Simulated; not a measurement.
# The substitutional impurity F_N in GaN (F-43m) at charge 0

One charge state (0) of a substitutional impurity in GaN (F-43m), run in a cell of 54 host atoms with 1 N taken out and 1 F put in.

Method: plane-wave PAW DFT, r2SCAN; relaxation and single points of a defect supercell.

## 1. Set-up

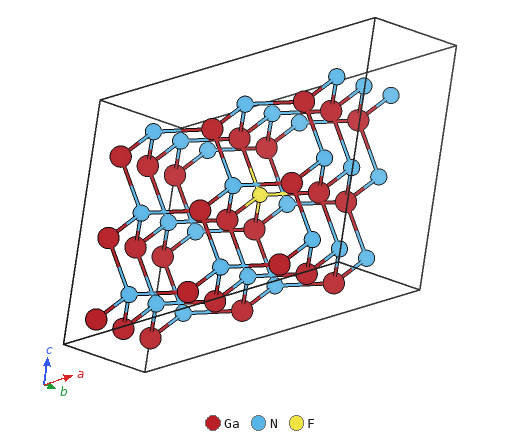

The cell as given, slightly off an axis (gallium red, nitrogen blue, fluorine yellow).

The cell holds 54 atoms: 27 Ga, 26 N and 1 F. Its edges and angles: a = 9.542 Å, b = 9.542 Å, c = 9.542 Å, α = 60.0°, β = 60.0°, γ = 60.0°. It derives from GaN (space group F-43m). Nearest the centre at fractional (0.417, 0.417, 0.417): F28 at 0.00 Å, Ga29 at 1.95 Å, Ga45 at 1.95 Å, Ga33 at 1.95 Å, Ga27 at 1.95 Å, N46 at 3.18 Å, N34 at 3.18 Å, N16 at 3.18 Å.

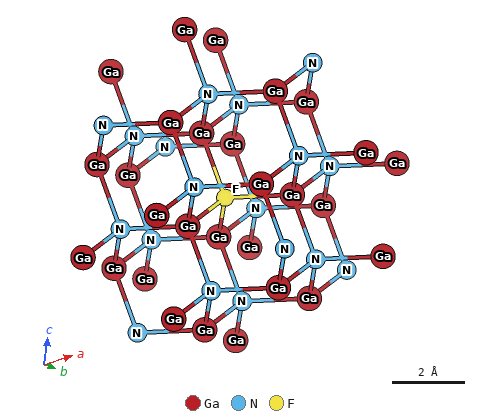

The atoms within 5 Å of the centre.

Coordinates:

```xyz
54
Lattice="0.0000 6.7473 6.7473 6.7473 0.0000 6.7473 6.7473 6.7473 0.0000" Properties=species:S:1:pos:R:3 pbc="T T T"
Ga    0.0000    0.0000    0.0000
N     1.1245    1.1245    1.1245
Ga    2.2491    2.2491    0.0000
N     3.3736    3.3736    1.1245
Ga    4.4982    4.4982    0.0000
N     5.6227    5.6227    1.1245
Ga    2.2491    0.0000    2.2491
N     3.3736    1.1245    3.3736
Ga    4.4982    2.2491    2.2491
N     5.6227    3.3736    3.3736
Ga    6.7473    4.4982    2.2491
N     7.8718    5.6227    3.3736
Ga    4.4982    0.0000    4.4982
N     5.6227    1.1245    5.6227
Ga    6.7473    2.2491    4.4982
N     7.8718    3.3736    5.6227
Ga    8.9964    4.4982    4.4982
N    10.1209    5.6227    5.6227
Ga    0.0000    2.2491    2.2491
N     1.1245    3.3736    3.3736
Ga    2.2491    4.4982    2.2491
N     3.3736    5.6227    3.3736
Ga    4.4982    6.7473    2.2491
N     5.6227    7.8718    3.3736
Ga    2.2491    2.2491    4.4982
N     3.3736    3.3736    5.6227
Ga    4.4982    4.4982    4.4982
F     5.6227    5.6227    5.6227
Ga    6.7473    6.7473    4.4982
N     7.8718    7.8718    5.6227
Ga    4.4982    2.2491    6.7473
N     5.6227    3.3736    7.8718
Ga    6.7473    4.4982    6.7473
N     7.8718    5.6227    7.8718
Ga    8.9964    6.7473    6.7473
N    10.1209    7.8718    7.8718
Ga    0.0000    4.4982    4.4982
N     1.1245    5.6227    5.6227
Ga    2.2491    6.7473    4.4982
N     3.3736    7.8718    5.6227
Ga    4.4982    8.9964    4.4982
N     5.6227   10.1209    5.6227
Ga    2.2491    4.4982    6.7473
N     3.3736    5.6227    7.8718
Ga    4.4982    6.7473    6.7473
N     5.6227    7.8718    7.8718
Ga    6.7473    8.9964    6.7473
N     7.8718   10.1209    7.8718
Ga    4.4982    4.4982    8.9964
N     5.6227    5.6227   10.1209
Ga    6.7473    6.7473    8.9964
N     7.8718    7.8718   10.1209
Ga    8.9964    8.9964    8.9964
N    10.1209   10.1209   10.1209
```

Screening for the image-charge correction: ε∞ = 6.00, ε0 = 10.56, computed on the host (DFPT, PBEsol, on the r2SCAN cell), and a cell off the functional's own equilibrium shifts the ionic part.

The cell's shortest repeat is 9.5 Å.

## 2. Relaxing the atoms, r2SCAN

Random displacements of about 0.05 Å break the site symmetry at the start, so that the relaxation can reach a distorted minimum if there is one. Forces are taken on a 2×2×2 shifted mesh.

q0.relax/input.yaml reads:

```yaml
crystal:
  lattice:
    - [0.0, 2.24909694, 2.24909694]
    - [2.24909694, 0.0, 2.24909694]
    - [2.24909694, 2.24909694, 0.0]
  atoms:
    - { symbol: Ga, position: [0.0, 0.0, 0.0] }
    - { symbol: "N", position: [0.25, 0.25, 0.25] }
  supercell: [3, 3, 3]
  defects: [{ substitution: { at: 27, symbol: F } }]
basis:
  ecutwfc: 500
  xc_grid: 2
hamiltonian:
  xc: r2scan
  pseudopotentials: { kind: paw, paw: { folder: soft_1 } }
kpoints:
  mp_grid: { grid: [2, 2, 2], shift: [0.5, 0.5, 0.5] }
scf:
  occupations: { method: fixed }
  max_iter: 60
output:
  forces: true
  charged_corrections: { epsilon: 6.0, static_epsilon: 10.56 }
relax:
  f_tol: 0.02
  max_steps: 80
  random_displacement: { amplitude: 0.05, seed: 7477 }
checkpoint:
  write: "../q0.relax.run"
  compress: false
  write_wavefunctions: true
  write_every: 100000
```

Run with:

```console
> dft run input.yaml --threads 4 --pin off --max-ram 15073MiB --backend cpu --events-out ev --progress --plain --runs-dir out
```

Numbers of over 12 decimals in the logs are rounded to 6 here.

Output:

```text
[... repeated set-up lines and file paths are left out, and long positions are rounded to six places ...]
Engine: dft, x86_64-unknown-linux-gnu
Pseudopotentials: kind: paw
Pseudopotential: Ga, paw, valence charge 13, recommended cutoff 500 eV (meta_gga), soft_1/Ga.paw
Pseudopotential: N, paw, valence charge 5, recommended cutoff 500 eV (meta_gga), soft_1/N.paw
Pseudopotential: F, paw, valence charge 7, recommended cutoff 500 eV (meta_gga), soft_1/F.paw
Functional definition: r2SCAN
  parameter k0 = 0.174
  parameter k1 = 0.065
  parameter a1 = 4.9479
  exchange = r2scan_x(k0 = k0, k1 = k1, a1 = a1)
  correlation = r2scan_c
Crystal: 54 atoms, lattice volume = 614.353 Å³
Basis set: ecut = 500 eV, 15593 PW (Γ), exchange–correlation on 144×144×144 points (8 copies of the dense FFT grid, shifted against one another)
Bands: 298, of which v1, the nominal top of the filled ones, is band 244 counted from 1 (243 counted from 0)
Symmetry: 1 space group operations
k-points: 4 of 8 (time reversal used)
Non-local potential: Ga, projectors of the file, l = 0: 2, l = 1: 2, l = 2: 3, l = 3: 1
Non-local potential: N, projectors of the file, l = 0: 2, l = 1: 2, l = 2: 1
Non-local potential: F, projectors of the file, l = 0: 2, l = 1: 2, l = 2: 1
PAW form: soft (Blöchl's): semilocal exchange-correlation on the pseudo side does not see the compensation charge
PAW frozen core: Ga, regenerated for the run's functional (the file was generated under x = pbe(κ = 0.804, μ = 0.219515), c = pbe(β = 0.066725))
PAW frozen core: N, regenerated for the run's functional (the file was generated under x = pbe(κ = 0.804, μ = 0.219515), c = pbe(β = 0.066725))
PAW frozen core: F, regenerated for the run's functional (the file was generated under x = pbe(κ = 0.804, μ = 0.219515), c = pbe(β = 0.066725))
PAW one-centre angular grid: Ga, 590 points (default); XC on 160 Gauss nodes
PAW one-centre angular grid: N, 302 points (default); XC on 160 Gauss nodes
PAW one-centre angular grid: F, 302 points (default); XC on 160 Gauss nodes
Initial density: superposition of atomic densities (chi_scale 0.1, normalization cell, long waves kept (reshape's long-wave potential 0.48 eV rms))
Initial wavefunctions: pseudopotential atomic-orbital guess
Functional: x = r2scan, c = r2scan; τ floored in thin density (d = 2e-4 eV/Å³)
SCF iter   1: F=—  HF=-113213.104465 eV  |F-HF|=—  |Δ(HF+E_count)|=         —  Δρ=1.54e-1  dr2=1.68e2  dr2_τ=9.80e0  ethr=3.10e-3  ⟨swp⟩=4.2  Hψ=3162  notcnv=0  defer=198
preconditioner: auto → Resta (q_TF=auto, 2.626 Å⁻¹)  ε∞=4.4  [insulator: Δε(μ)=0.588 eV  Ē_g=17.938 eV  n_scr=168 (ndim 8)  ℏωp=33.1 eV  f_vac=0.000  ε∞_Penn≈4.4]
SCF iter   2: F=—  HF=-113181.696725 eV  |F-HF|=—  |Δ(HF+E_count)|=    3.14e1  Δρ=7.14e-2  dr2=1.62e1  dr2_τ=2.86e0  ethr=3.10e-3  ⟨swp⟩=4.0  Hψ=3004  notcnv=0  defer=206
SCF iter   3: F=—  HF=-113180.415110 eV  |F-HF|=—  |Δ(HF+E_count)|=    1.28e0  Δρ=3.03e-2  dr2=3.86e0  dr2_τ=1.59e-1  ethr=3.10e-3  ⟨swp⟩=2.5  Hψ=2306  notcnv=0  defer=196
SCF iter   4: F=—  HF=-113180.222101 eV  |F-HF|=—  |Δ(HF+E_count)|=   1.93e-1  Δρ=6.31e-3  dr2=3.04e-1  dr2_τ=2.91e-2  ethr=7.91e-4  ⟨swp⟩=3.8  Hψ=2309  notcnv=0  defer=208
SCF iter   5: F=—  HF=-113180.237029 eV  |F-HF|=—  |Δ(HF+E_count)|=   1.49e-2  Δρ=2.82e-3  dr2=2.80e-2  dr2_τ=1.30e-3  ethr=6.23e-5  ⟨swp⟩=4.8  Hψ=1995  notcnv=0  defer=208
SCF iter   6: F=—  HF=-113180.254012 eV  |F-HF|=—  |Δ(HF+E_count)|=   1.70e-2  Δρ=1.03e-3  dr2=4.41e-3  dr2_τ=3.96e-4  ethr=5.74e-6  ⟨swp⟩=3.0  Hψ=2323  notcnv=0  defer=208
SCF iter   7: F=—  HF=-113180.250236 eV  |F-HF|=—  |Δ(HF+E_count)|=   3.78e-3  Δρ=3.40e-4  dr2=4.97e-4  dr2_τ=4.25e-5  ethr=9.03e-7  ⟨swp⟩=2.0  Hψ=2127  notcnv=0  defer=208
SCF iter   8: F=—  HF=-113180.250303 eV  |F-HF|=—  |Δ(HF+E_count)|=   6.69e-5  Δρ=9.11e-5  dr2=3.08e-5  dr2_τ=3.35e-6  ethr=1.02e-7  ⟨swp⟩=2.5  Hψ=1987  notcnv=0  defer=208
SCF iter   9: F=-113180.250339 eV  HF=-113180.250345 eV  |F-HF|=6.03e-6  |Δ(HF+E_count)|=   4.18e-5  Δρ=3.92e-5  dr2=8.45e-6  dr2_τ=1.27e-6  ethr=2.05e-9  ⟨swp⟩=4.2  Hψ=4051  notcnv=0
SCF 1 converged in 9 iterations: F = -113180.250339 eV  dr2 = 8.45e-6
  greatest PAW one-centre occupation: 0.995 electrons in one spin orbital (limit 2), on the Ga atom at site 44 (counted from 0), in its partial waves of l = 2
relax step   1: F+E_penalty+E_count = -113180.25033862 eV  Δ(F+E_penalty+E_count) = +0.000e0 eV  max|allowed force component| = 2.557e0 eV/Å  Δτ_max = 0.0000 Å  (9 SCF iters, dr2 threshold 1.00e-5 eV, accepted)
[... the SCF cycles and remarks between the steps are left out from here to the last step ...]
relax step   2: F+E_penalty+E_count = -113182.02069698 eV  Δ(F+E_penalty+E_count) = -1.770e0 eV  max|allowed force component| = 1.105e0 eV/Å  Δτ_max = 0.1048 Å  (6 SCF iters, dr2 threshold 1.00e-4 eV, accepted)
relax step   3: F+E_penalty+E_count = -113182.64495872 eV  Δ(F+E_penalty+E_count) = -6.243e-1 eV  max|allowed force component| = 8.972e-1 eV/Å  Δτ_max = 0.2000 Å  (6 SCF iters, dr2 threshold 7.63e-5 eV, accepted)
relax step   4: F+E_penalty+E_count = -113182.86811370 eV  Δ(F+E_penalty+E_count) = -2.232e-1 eV  max|allowed force component| = 9.139e-1 eV/Å  Δτ_max = 0.1820 Å  (6 SCF iters, dr2 threshold 1.00e-4 eV, accepted)
relax step   5: F+E_penalty+E_count = -113183.04529090 eV  Δ(F+E_penalty+E_count) = -1.772e-1 eV  max|allowed force component| = 5.315e-1 eV/Å  Δτ_max = 0.1953 Å  (6 SCF iters, dr2 threshold 1.00e-4 eV, accepted)
relax step   6: F+E_penalty+E_count = -113183.27096783 eV  Δ(F+E_penalty+E_count) = -2.257e-1 eV  max|allowed force component| = 4.045e-1 eV/Å  Δτ_max = 0.2000 Å  (6 SCF iters, dr2 threshold 9.55e-5 eV, accepted)
relax step   7: F+E_penalty+E_count = -113183.34865258 eV  Δ(F+E_penalty+E_count) = -7.768e-2 eV  max|allowed force component| = 4.365e-1 eV/Å  Δτ_max = 0.1952 Å  (6 SCF iters, dr2 threshold 5.53e-5 eV, accepted)
relax step   8: F+E_penalty+E_count = -113183.41005424 eV  Δ(F+E_penalty+E_count) = -6.140e-2 eV  max|allowed force component| = 3.901e-1 eV/Å  Δτ_max = 0.1010 Å  (5 SCF iters, dr2 threshold 1.00e-4 eV, accepted)
relax step   9: F+E_penalty+E_count = -113183.48407004 eV  Δ(F+E_penalty+E_count) = -7.402e-2 eV  max|allowed force component| = 2.426e-1 eV/Å  Δτ_max = 0.2000 Å  (6 SCF iters, dr2 threshold 1.00e-4 eV, accepted)
relax step  10: F+E_penalty+E_count = -113183.50790217 eV  Δ(F+E_penalty+E_count) = -2.383e-2 eV  max|allowed force component| = 1.525e-1 eV/Å  Δτ_max = 0.1816 Å  (6 SCF iters, dr2 threshold 2.28e-5 eV, accepted)
relax step  11: F+E_penalty+E_count = -113183.51188037 eV  Δ(F+E_penalty+E_count) = -3.978e-3 eV  max|allowed force component| = 8.476e-2 eV/Å  Δτ_max = 0.0374 Å  (5 SCF iters, dr2 threshold 9.00e-6 eV, accepted)
relax step  12: F+E_penalty+E_count = -113183.51412493 eV  Δ(F+E_penalty+E_count) = -2.245e-3 eV  max|allowed force component| = 1.041e-2 eV/Å  Δτ_max = 0.0155 Å  (5 SCF iters, dr2 threshold 2.22e-6 eV, accepted)
iter 1 solved again at ethr=2.41e-10 eV; its pass at ethr=3.10e-3 eV (dr2=1.18e-6 eV) is discarded
SCF iter   1: F=—  HF=-113183.514125 eV  |F-HF|=—  |Δ(HF+E_count)|=         —  Δρ=1.43e-5  dr2=1.18e-6  dr2_τ=5.93e-8  ethr=2.41e-10  ⟨swp⟩=1.0  Hψ=3028  notcnv=0  defer=194
SCF iter   2: F=—  HF=-113183.514125 eV  |F-HF|=—  |Δ(HF+E_count)|=   1.17e-8  Δρ=8.52e-6  dr2=4.64e-7  dr2_τ=1.21e-8  ethr=2.41e-10  ⟨swp⟩=2.0  Hψ=1974  notcnv=0  defer=194
SCF iter   3: F=-113183.514125 eV  HF=-113183.514125 eV  |F-HF|=7.33e-8  |Δ(HF+E_count)|=   1.04e-7  Δρ=3.49e-6  dr2=6.60e-8  dr2_τ=4.13e-9  ethr=2.05e-11  ⟨swp⟩=2.0  Hψ=4083  notcnv=0
SCF 13 converged in 3 iterations: F = -113183.514125 eV  dr2 = 6.60e-8
relax step  13: F+E_penalty+E_count = -113183.51412517 eV  Δ(F+E_penalty+E_count) = -2.339e-7 eV  max|allowed force component| = 9.955e-3 eV/Å  Δτ_max = 0.0000 Å  (3 SCF iters, accepted)
NSCF: frozen V_eff on 4 k-points
the band table was solved once a step of the walk had ended and its energy, with any forces and stress, was formed, with the checks that follow a solve (4772 applications of the Hamiltonian). They found nothing against the state; [...]
iter 1 solved again at ethr=1.35e-11 eV; its pass at ethr=3.10e-3 eV (dr2=6.60e-8 eV) is discarded
SCF iter   1: F=—  HF=-113183.514125 eV  |F-HF|=—  |Δ(HF+E_count)|=         —  Δρ=3.49e-6  dr2=6.60e-8  dr2_τ=4.13e-9  ethr=1.35e-11  ⟨swp⟩=1.0  Hψ=3312  notcnv=0
SCF iter   2: F=-113183.514125 eV  HF=-113183.514125 eV  |F-HF|=2.40e-9  |Δ(HF+E_count)|=   2.17e-8  Δρ=1.63e-6  dr2=1.89e-8  dr2_τ=8.89e-10  ethr=1.35e-11  ⟨swp⟩=4.0  Hψ=3509  notcnv=0
SCF 14 converged in 2 iterations: F = -113183.514125 eV  dr2 = 1.89e-8
NSCF: frozen V_eff on 4 k-points
the band table was solved once a step of the walk had ended and its energy, with any forces and stress, was formed, with the checks that follow a solve (3542 applications of the Hamiltonian). They found nothing against the state; [...]
SCF converged after 2 iterations
Free energy (F): -113183.514125 eV
Harris-Foulkes:  -113183.514125 eV  (|F-HF|=2.40e-9)
Internal energy: -113183.514125 eV  (E = F + TS)
E sigma→0 (E₀):  -113183.514125 eV
Fermi energy:    10.722838 eV
--- Per-component energies (eV) ---
  E_band       = -442.772598
  E_kinetic    = 6570.318171
  E_local      = -38524.549985  (includes V_loc(G=0)·N_el)
  E_nonlocal   = -1383.534643
  E_hartree    = 24373.917350
  E_xc         = -3147.836391
  E_vxc        = -3812.311205  (∫ρ·V_xc dr)
  E_paw        = -57889.367587  (= ΣΔE_a)
  E_vpaw       = -12250.023510  (= ΣTr[D̂ρ^β])
  E_aug_tail   = 0.000827  (compensation charges beyond the density's cutoff)
  E_vtau       = 209.492794  (kinetic-family band-sum trace: ∫τ·v_τ [+ j·A + Jᵃ·Aᵃ] dr)
  E_ewald      = -43164.029028
  E_core_change = -18.432841  (= ΣΔE_core)
  E_smearing   = -0.000000  (= −TS)
  E_closure    = 0.000000  (closes the sum)
  Σ components = -113183.514125   (vs F -113183.514125, Δ=0.00e0)
--- Forces (eV/Å), atoms counted from 1 ---
  atom   1  Ga     0.00039303    -0.00191756    -0.00231659
  atom   2  N     -0.00063725    -0.00135707     0.00200647
  [... 9 atoms left out ...]
  atom  12  N      0.00380433     0.00256066    -0.00339940
  [... 3 atoms left out ...]
  atom  16  N      0.00293123    -0.00112511    -0.00538074
  [... 10 atoms left out ...]
  atom  27  Ga     0.00275436     0.00531498     0.00617230
  atom  28  F     -0.01002987     0.00289773     0.00423694
  atom  29  Ga    -0.00384918    -0.00312882     0.00212974
  atom  30  N      0.00173383     0.00550409    -0.00299214
  [... 2 atoms left out ...]
  atom  33  Ga    -0.00734405    -0.00213715     0.00092404
  atom  34  N      0.00003475     0.00639476     0.00187049
  [... 10 atoms left out ...]
  atom  45  Ga     0.00354424    -0.00436037    -0.00404494
  atom  46  N     -0.00164401    -0.00754602    -0.00810844
  [... 8 atoms left out ...]
  max |Σ_I F_I| component: 5.03e-3 eV/Å
--- Band table (eV) ---
  k-point 0: bands = ["-16.4506", "-7.2908", "-6.8645", "-6.7209", [... 290 left out ...] "18.8644", "19.0352", "19.3417", "19.5907"]
  k-point 1: bands = ["-16.4506", "-7.1249", "-6.9572", "-6.8459", [... 290 left out ...] "18.7406", "19.0030", "19.1528", "19.2639"]
  [... further k-points left out ...]
--- Relaxed structure (13 steps of the walk, 13 accepted, 0 SCFs on fresh bases) ---
  F+E_penalty+E_count = -113183.51412517 eV   max|allowed force component| = 9.955e-3 eV/Å
  atoms:
    - { symbol: Ga, position: [-0.002263, 0.001066, 0.002110] }
    - { symbol: N, position: [0.084047, 0.082784, 0.083884] }
    [... 9 atoms left out ...]
    - { symbol: N, position: [0.076335, 0.421925, 0.751921] }
    [... 3 atoms left out ...]
    - { symbol: N, position: [0.076375, 0.750905, 0.422924] }
    [... 10 atoms left out ...]
    - { symbol: Ga, position: [0.321193, 0.318099, 0.319168] }
    - { symbol: F, position: [0.487773, 0.344563, 0.345766] }
    - { symbol: Ga, position: [0.326539, 0.365185, 0.647602] }
    - { symbol: N, position: [0.415584, 0.421978, 0.751959] }
    [... 2 atoms left out ...]
    - { symbol: Ga, position: [0.326549, 0.646459, 0.366310] }
    - { symbol: N, position: [0.415560, 0.750954, 0.422970] }
    [... 10 atoms left out ...]
    - { symbol: Ga, position: [0.707430, 0.318047, 0.319102] }
    - { symbol: N, position: [0.748717, 0.417614, 0.418655] }
    [... 8 atoms left out ...]
```

Wall time 9.7 min (4 threads of Intel Xeon Platinum 8375C at 2.90GHz (Ice Lake), shared host); peak memory 5.3 GiB; 35 min of CPU time.

Step by step:

| step | energy less that of the first step (eV) | largest force component (eV/Å) |
| --- | --- | --- |
| 1 | 0.0000 | 2.5567 |
| 2 | -1.7704 | 1.1051 |
| 3 | -2.3946 | 0.8972 |
| 4 | -2.6178 | 0.9139 |
| 5 | -2.7950 | 0.5315 |
| 6 | -3.0206 | 0.4045 |
| 7 | -3.0983 | 0.4365 |
| 8 | -3.1597 | 0.3901 |
| 9 | -3.2337 | 0.2426 |
| 10 | -3.2576 | 0.1525 |
| 11 | -3.2615 | 0.0848 |
| 12 | -3.2638 | 0.0104 |
| 13 | -3.2638 | 0.0100 |

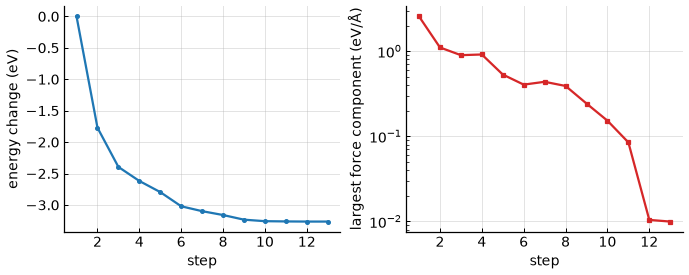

Energy and largest force along the relaxation.

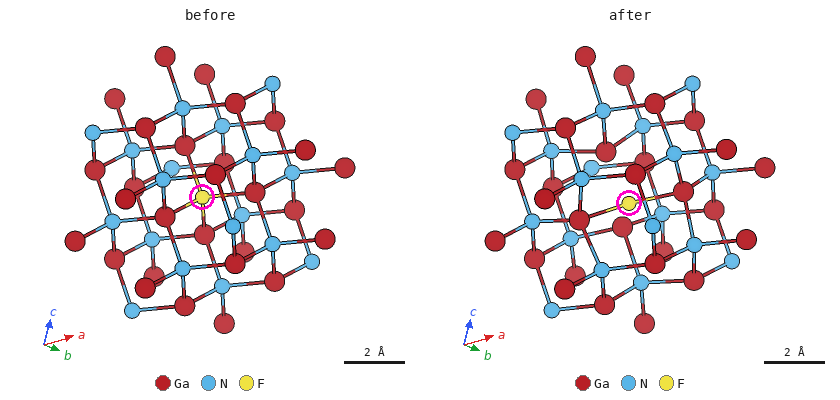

Before and after: the atoms that start within 5 Å of the centre. F28, which moves most, is ringed if it is among them.

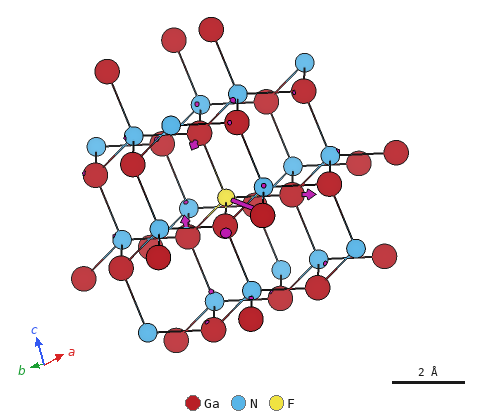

Displacements in the relaxation from the typed sites near the centre, exaggerated, the mean shift taken out; the longest in the cell stands for 0.97 Å.

The atoms that moved most (Å, from the sites as typed, ahead of the random displacement, the mean shift of all atoms taken out):

| atom | dx | dy | dz | length |
| --- | --- | --- | --- | --- |
| F28 | -0.966 | 0.001 | 0.000 | 0.966 |
| Ga45 | -0.200 | 0.178 | 0.178 | 0.322 |
| Ga27 | -0.199 | -0.178 | -0.178 | 0.321 |
| Ga33 | 0.085 | 0.176 | -0.176 | 0.263 |
| Ga29 | 0.086 | -0.175 | 0.176 | 0.262 |
| N24 | 0.065 | -0.077 | 0.077 | 0.127 |
| N32 | 0.064 | 0.077 | -0.077 | 0.127 |
| N36 | 0.079 | 0.015 | 0.015 | 0.082 |

The largest force component ends at 0.0100 eV/Å, within the tolerance of 0.02 eV/Å. The energy fell by 3.26 eV, counted from the randomly displaced start.

Neighbours of F28 at the end:

| atom | distance (Å) |
| --- | --- |
| Ga45 | 1.877 |
| Ga27 | 1.877 |
| Ga29 | 2.556 |
| Ga33 | 2.556 |
| N22 | 2.659 |
| N40 | 2.659 |
| N26 | 2.660 |
| N44 | 2.660 |

(Part 1 of 2 ends here.)

[Logs are printed without paths, hosts, clocks, repeated set-up lines and the standing remarks that a program may print on its own settings, such as how far it seeks lower states.]

[Hosts, paths, dates, database ids (printed as entryN), source tags and the programs' standing remarks are cut or masked in the printed files.]

[A defect's name tells the site on which it was built; relaxed atoms can leave that site.]

[For some hosts the program warned that the k-mesh of the response run may be too coarse for force constants and the static dielectric constant; such warnings are not shown here.]
